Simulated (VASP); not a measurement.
# TiSi2: P into a neighbouring Ti vacancy

How hard is this move in TiSi2: P into a neighbouring Ti vacancy? Both ends are relaxed first, then a band of images between them. The start is a computed cell from the Materials Project.

Calculated with VASP 6.6.1; PBEsol; plane waves and PAW (Ti, Si), in the first sound run; inputs show where later runs differ.

## 1. The host crystal

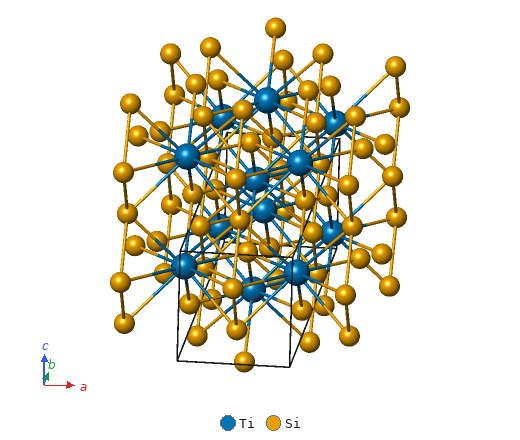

The cell as given, slightly off an axis (titanium blue, silicon orange). 1×1×2 cells are drawn. This picture shows the conventional cell, with its axes. Some periodic images of atoms are drawn too.

Coordinates:

```xyz
6
Lattice="1.7651 -6.7593 0.0000 1.7651 6.7593 0.0000 0.0000 0.0000 3.5652" Properties=species:S:1:pos:R:3 pbc="T T T"
Ti    1.7651    5.3653    0.8913
Ti    1.7651   -5.3653    2.6739
Si    1.7651   -3.3839    0.8913
Si    1.7651    3.3839    2.6739
Si    1.7651    0.7875    0.8913
Si    1.7651   -0.7875    2.6739
```

## 2. Relax the host

The later steps need the crystal at this functional's own lattice; a raised cutoff keeps the stress reliable while the cell changes.

Input file INCAR:

```
SYSTEM = TiSi2
PREC = Accurate
ENCUT = 350
EDIFF = 1E-06
NELM = 120
ISMEAR = 0
SIGMA = 0.1
LREAL = .FALSE.
ALGO = Normal
GGA = PS
NBANDS = 18
LASPH = .TRUE.
LORBIT = 11
LWAVE = .FALSE.
LCHARG = .FALSE.
KPAR = 3
IBRION = 2
NSW = 40
ISIF = 3
EDIFFG = -0.02
POTIM = 0.4
```

Input file POSCAR:

```
TiSi2
1.0
    1.7651050250     -6.7592815350      0.0000000000
    1.7651050250      6.7592815350      0.0000000000
    0.0000000000      0.0000000000      3.5651739700
Ti Si
2 4
Direct
    0.1031180800      0.8968819200      0.2500000000
    0.8968819200      0.1031180800      0.7500000000
    0.7503148200      0.2496851800      0.2500000000
    0.2496851800      0.7503148200      0.7500000000
    0.4417485500      0.5582514500      0.2500000000
    0.5582514500      0.4417485500      0.7500000000
```

Input file KPOINTS:

```
Automatic mesh
0
Gamma
6 6 5
0 0 0
```

Potentials, in the order of the species: Ti and Si (PBE family, release 64).

Command:

```bash
$ mpirun -np 3 vasp_std
```

The log of the run:

```text
[banner, memory and clock lines left out]
running    3 mpi-ranks, on    1 nodes
 distrk:  each k-point on    1 cores,    3 groups
 distr:  one band on    1 cores,    1 groups

 POSCAR found type information on POSCAR TiSi
 POSCAR found :  2 types and       6 ions
|                                                                             |
|               ----> ADVICE to this user running VASP <----                  |
|                                                                             |
|     You enforced a specific xc type in the INCAR file but a different       |
|     [... a line on the potential file left out ...]
|     I HOPE YOU KNOW WHAT YOU ARE DOING!                                     |
|                                                                             |

 LDA part: xc-table for (Slater+PW92), standard interpolation
 POSCAR, INCAR and KPOINTS ok, starting setup
 FFT: planning ... GRIDC
 FFT: planning ... GRID_SOFT
 FFT: planning ... GRID
 WAVECAR not read
 entering main loop
       N       E                     dE             d eps       ncg     rms          rms(c)
DAV:   1     0.871585223701E+02    0.87159E+02   -0.69277E+03  1404   0.854E+02
DAV:   2    -0.348292917903E+02   -0.12199E+03   -0.11862E+03  1428   0.205E+02
DAV:   3    -0.471337941731E+02   -0.12305E+02   -0.11948E+02  2032   0.618E+01
DAV:   4    -0.474048545979E+02   -0.27106E+00   -0.26807E+00  1872   0.949E+00
DAV:   5    -0.474086228171E+02   -0.37682E-02   -0.37629E-02  1980   0.120E+00    0.253E+01
DAV:   6    -0.442957858179E+02    0.31128E+01   -0.38537E+01  2046   0.379E+01    0.730E+00
DAV:   7    -0.437674683966E+02    0.52832E+00   -0.10864E+01  2050   0.240E+01    0.836E+00
DAV:   8    -0.435217736993E+02    0.24569E+00   -0.16482E+00  1936   0.951E+00    0.625E-01
DAV:   9    -0.435209076674E+02    0.86603E-03   -0.51184E-02  1894   0.157E+00    0.505E-01
DAV:  10    -0.435207699570E+02    0.13771E-03   -0.12603E-03  1948   0.247E-01    0.180E-01
DAV:  11    -0.435207728806E+02   -0.29235E-05   -0.34770E-04  1894   0.151E-01    0.478E-02
DAV:  12    -0.435207657786E+02    0.71019E-05   -0.10370E-04  2044   0.751E-02    0.146E-02
DAV:  13    -0.435207629270E+02    0.28516E-05   -0.61275E-06  1840   0.171E-02    0.604E-03
DAV:  14    -0.435207625615E+02    0.36551E-06   -0.38278E-07   898   0.421E-03
   1 F= -.43520763E+02 E0= -.43516915E+02  d E =-.435208E+02
 curvature:   0.00 expect dE= 0.000E+00 dE for cont linesearch  0.000E+00
 trial: gam= 0.00000 g(F)=  0.316E-02 g(S)=  0.239E-01 ort = 0.000E+00 (trialstep = 0.100E+01)
 search vector abs. value=  0.271E-01
 bond charge predicted
       N       E                     dE             d eps       ncg     rms          rms(c)
DAV:   1    -0.435382340268E+02   -0.17471E-01   -0.39476E-01  1434   0.461E+00    0.111E+00
DAV:   2    -0.435343300798E+02    0.39039E-02   -0.14871E-02  1954   0.769E-01    0.747E-01
DAV:   3    -0.435328947249E+02    0.14354E-02   -0.12125E-02  1850   0.855E-01    0.148E-01
DAV:   4    -0.435321395189E+02    0.75521E-03   -0.46575E-03  1954   0.467E-01    0.572E-02
DAV:   5    -0.435321445338E+02   -0.50149E-05   -0.99193E-05  1708   0.668E-02    0.594E-02
DAV:   6    -0.435321446012E+02   -0.67405E-07   -0.14980E-06  1710   0.870E-03
   2 F= -.43532145E+02 E0= -.43528921E+02  d E =-.113820E-01
[...]
3 F= -.43532485E+02 E0= -.43529171E+02  d E =-.117226E-01
[...]
4 F= -.43536944E+02 E0= -.43534077E+02  d E =-.445839E-02
[...]
5 F= -.43538082E+02 E0= -.43535528E+02  d E =-.559668E-02
[...]
6 F= -.43538086E+02 E0= -.43535518E+02  d E =-.560067E-02
 curvature:  -1.09 expect dE=-0.767E-03 dE for cont linesearch -0.186E-07
 trial: gam= 0.09108 g(F)=  0.192E-03 g(S)=  0.514E-03 ort =-0.116E-04 (trialstep = 0.113E+01)
 search vector abs. value=  0.768E-03
 bond charge predicted
       N       E                     dE             d eps       ncg     rms          rms(c)
DAV:   1    -0.435386430134E+02   -0.55696E-03   -0.15205E-02  1416   0.654E-01    0.507E-02
DAV:   2    -0.435385960296E+02    0.46984E-04   -0.41272E-04  2034   0.146E-01    0.379E-02
DAV:   3    -0.435385809156E+02    0.15114E-04   -0.70774E-05  1934   0.532E-02    0.140E-02
DAV:   4    -0.435385772399E+02    0.36757E-05   -0.23224E-05  1910   0.317E-02    0.102E-02
DAV:   5    -0.435385760551E+02    0.11848E-05   -0.34180E-06  1528   0.142E-02    0.280E-03
DAV:   6    -0.435385758886E+02    0.16642E-06   -0.25490E-07   796   0.364E-03
   7 F= -.43538576E+02 E0= -.43535969E+02  d E =-.490070E-03
 trial-energy change:   -0.000490  1 .order   -0.000491   -0.000796   -0.000185
 step:   1.4736(harm=  1.4736)  dis= 0.00324  next Energy=   -43.538605 (dE=-0.519E-03)
 reached required accuracy - stopping structural energy minimisation
```

It took 38 s on 3 MPI ranks of Intel Xeon 6975P-C (Granite Rapids), shared host; peak memory 0.69 GiB; 1.9 min of CPU time.

The logs omit lines about the potential files and the build; timing stands in the text.

Parts of OUTCAR (step 2):

```text
ion  position               nearest neighbor table
   1  0.103  0.897  0.250-   6 2.58   6 2.58   6 2.58   6 2.58   3 2.66   3 2.66   4 2.67   4 2.67
                             5 2.81   5 2.81
   2  0.897  0.103  0.750-   5 2.58   5 2.58   5 2.58   5 2.58   4 2.66   4 2.66   3 2.67   3 2.67
                             6 2.81   6 2.81
   3  0.750  0.250  0.250-   4 2.51   4 2.51   4 2.51   4 2.51   1 2.66   1 2.66   2 2.67   2 2.67
                             5 3.13   5 3.13
   4  0.250  0.750  0.750-   3 2.51   3 2.51   3 2.51   3 2.51   2 2.66   2 2.66   1 2.67   1 2.67
                             6 3.13   6 3.13
   5  0.442  0.558  0.250-   6 2.38   6 2.38   2 2.58   2 2.58   2 2.58   2 2.58   1 2.81   1 2.81
                             3 3.13   3 3.13
   6  0.558  0.442  0.750-   5 2.38   5 2.38   1 2.58   1 2.58   1 2.58   1 2.58   2 2.81   2 2.81
                             4 3.13   4 3.13

  LATTYP: Found a base centered orthorhombic cell.
 ALAT       =     3.5302100500
 B/A-ratio  =     3.8293934011
 C/A-ratio  =     1.0099042039

 Subroutine GETGRP returns: Found  8 space group operations
 (whereof  4 operations were pure point group operations)

The static configuration has the point symmetry C_2h.
 The point group associated with its full space group is D_2h.

 Found     39 irreducible k-points:

   k-points           NKPTS =     39   k-points in BZ     NKDIM =     39   number of bands    NBANDS=     18

   dimension x,y,z NGX =    48 NGY =   48 NGZ =   24
   dimension x,y,z NGXF=    96 NGYF=   96 NGZF=   48

   ENCUT  =  350.0 eV  25.72 Ry    5.07 a.u.  10.66 10.66  5.44*2*pi/ulx,y,z

   NELECT =      24.0000    total number of electrons

 k-points in reciprocal lattice and weights: Automatic mesh
   0.00000000  0.00000000  0.00000000       0.006
   0.16666667  0.00000000  0.00000000       0.022
   0.33333333 -0.00000000  0.00000000       0.022
   0.50000000 -0.00000000  0.00000000       0.011
   0.16666667  0.16666667  0.00000000       0.011
   0.33333333  0.16666667  0.00000000       0.022
   0.50000000  0.16666667  0.00000000       0.022
  -0.33333333  0.16666667  0.00000000       0.022
  -0.16666667  0.16666667  0.00000000       0.011
[...]
-0.33333333  0.33333333  0.40000000       0.022
   0.50000000  0.50000000  0.40000000       0.011

 average (electrostatic) potential at core
       1 -20.9419       2 -20.9419       3 -80.9620       4 -80.9620       5 -80.8791
       6 -80.8791

 E-fermi :   8.5025

 k-point     1 :       0.0000    0.0000    0.0000
  band No.  band energies     occupation
    ...
      7       5.9274      2.00000
      8       5.9553      2.00000
      9       6.3152      2.00000
     10       6.4661      2.00000
     11       6.4944      2.00000
     12       8.9127      0.00000
     13       9.2890      0.00000
     14       9.3037      0.00000
     15       9.3618      0.00000
     16       9.8046      0.00000
    ...

 k-point     2 :       0.1667    0.0000    0.0000
  band No.  band energies     occupation
    ...
      8       5.8209      2.00000
      9       6.0190      2.00000
     10       6.9523      2.00000
     11       7.1863      2.00000
     12       8.3930      1.87845
     13       9.0873      0.00000
     14       9.3700      0.00000
     15       9.4977      0.00000
     16       9.5717      0.00000
     17      10.1617      0.00000
    ...

 k-point     3 :       0.3333   -0.0000    0.0000
  band No.  band energies     occupation
    ...
      8       6.0018      2.00000
      9       6.3251      2.00000
     10       7.1943      2.00000
     11       7.5196      2.00000
     12       7.5816      2.00000
     13       8.7692      0.00016
     14       9.1295      0.00000
     15       9.5813      0.00000
     16      10.0744      0.00000
     17      10.3246      0.00000
    ...

  Total        0.0470900     -0.0349608     -0.0779928      0.0000000      0.0000000      0.0000000
  in kB        0.9028702     -0.6703125     -1.4953786      0.0000000      0.0000000      0.0000000
  external PRESSURE =      -0.4209403 kB  Pullay stress =       0.0000000 kB

  energy-cutoff  :      350.00
  volume of cell :       83.56
      direct lattice vectors                 reciprocal lattice vectors
     1.758494614 -6.667254598 -0.000000000     0.284334109 -0.074993386  0.000000000
     1.758494614  6.667254598  0.000000000     0.284334109  0.074993386 -0.000000000
     0.000000000  0.000000000  3.563657714     0.000000000 -0.000000000  0.280610564

 POSITION                                       TOTAL-FORCE (eV/Angst)
 -----------------------------------------------------------------------------------
      1.75849      5.30298      0.89091         0.000000      0.004280      0.000000
      1.75849     -5.30298      2.67274         0.000000     -0.004280     -0.000000
      1.75849     -3.34029      0.89091         0.000000      0.000523      0.000000
      1.75849      3.34029      2.67274         0.000000     -0.000523     -0.000000
      1.75849      0.80047      0.89091         0.000000      0.002852      0.000000
      1.75849     -0.80047      2.67274         0.000000     -0.002852     -0.000000
 -----------------------------------------------------------------------------------
    total drift:                                0.000000     -0.000000     -0.000000

  FREE ENERGIE OF THE ION-ELECTRON SYSTEM (eV)
  ---------------------------------------------------
  free  energy   TOTEN  =       -43.5385758886 eV

  energy  without entropy=      -43.5333622979  energy(sigma->0) =      -43.53596909

 reached required accuracy - stopping structural energy minimisation

 total charge
# of ion       s       p       d       tot
------------------------------------------
    1        0.419   0.648   2.854   3.920
    2        0.419   0.648   2.854   3.920
    3        0.748   0.892   0.000   1.640
    4        0.748   0.892   0.000   1.640
    5        0.771   0.917   0.000   1.688
    6        0.771   0.917   0.000   1.688
--------------------------------------------------
tot          3.875   4.914   5.707  14.496

[... 3 further parts left out ...]
```

CONTCAR:

```
TiSi2
   1.00000000000000
     1.7584946144754323   -6.6672545977120627   -0.0000000000000000
     1.7584946144754323    6.6672545977120627    0.0000000000000000
     0.0000000000000000    0.0000000000000000    3.5636577141577335
  Ti              Si
     2     4
Direct
     0.1023118602232178    0.8976881397767822    0.2500000000000000
     0.8976881397767822    0.1023118602232178    0.7500000000000000
     0.7504997729018354    0.2495002270981645    0.2500000000000000
     0.2495002270981645    0.7504997729018354    0.7500000000000000
     0.4399700092028554    0.5600299907971447    0.2500000000000000
     0.5600299907971447    0.4399700092028554    0.7500000000000000
```

The k-mesh is coarse for a metal. The PAW data sets were made with PBE, which is usual practice but a small mismatch for other functionals. The data set Ti keeps the semicore shell frozen, which is cheaper and a little less accurate. The run keeps the 8 symmetry operations of its start, so it cannot find a distortion of lower symmetry.

Step by step:

```tsv
step	energy less that of the first step (eV)	largest force (eV/Å)	pressure (GPa)	volume (Å³)
1	0.0000	0.1992	-2.02	85.07
2	-0.0114	0.1805	0.90	83.32
3	-0.0117	0.1854	0.45	83.58
4	-0.0162	0.0895	0.22	83.55
5	-0.0173	0.0461	0.03	83.53
6	-0.0173	0.0472	0.03	83.53
7	-0.0178	0.0043	-0.04	83.56
```

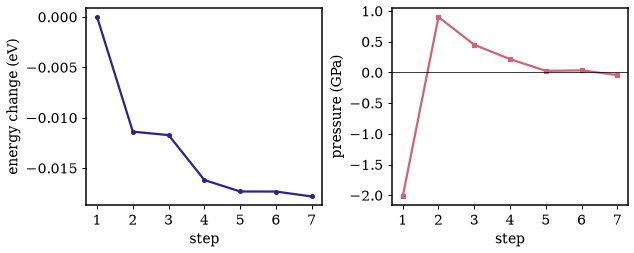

Energy and pressure along the relaxation.

```tsv
conventional cell, symmetrised	before	after	change
a (Å)	3.530	3.517	-0.4 %
b (Å)	13.519	13.335	-1.4 %
c (Å)	3.565	3.564	-0.0 %
volume (Å³/atom)	14.18	13.93	-1.8 %
```

The atoms that moved most (Å, as changes of fractional coordinates times the final cell):

```tsv
atom	dx	dy	dz	length
Si6	0.000	-0.024	0.000	0.024
Si5	0.000	0.024	0.000	0.024
Ti2	0.000	-0.011	0.000	0.011
Ti1	0.000	0.011	0.000	0.011
```

Final coordinates:

```xyz
6
Lattice="1.7585 -6.6673 0.0000 1.7585 6.6673 0.0000 0.0000 0.0000 3.5637" Properties=species:S:1:pos:R:3 pbc="T T T"
Ti    1.7585    5.3030    0.8909
Ti    1.7585   -5.3030    2.6727
Si    1.7585   -3.3403    0.8909
Si    1.7585    3.3403    2.6727
Si    1.7585    0.8005    0.8909
Si    1.7585   -0.8005    2.6727
```

This step gave:

```yaml
electronic_cycles: 46
electrons: 24
free_energy_toten: -43.54 eV
energy_at_zero_smearing: -43.54 eV
fermi_energy: 8.502 eV
metallic: yes
```

The run ended after 7 ionic steps, 0.018 eV below its first step, once forces and stress met EDIFFG = -0.02.

(Part 1 of 5 ends here.)

[Lines on the potential files, build, host, timing and source positions are cut from VASP's logs without a mark.]

[Logs are printed without paths, hosts, clocks, repeated set-up lines and the standing remarks that a program may print on its own settings, such as how far it seeks lower states.]

[Hosts, paths, dates, database ids (printed as entryN), source tags and the programs' standing remarks are cut or masked in the printed files.]

[Runs that stopped without an error message from VASP are left out.]
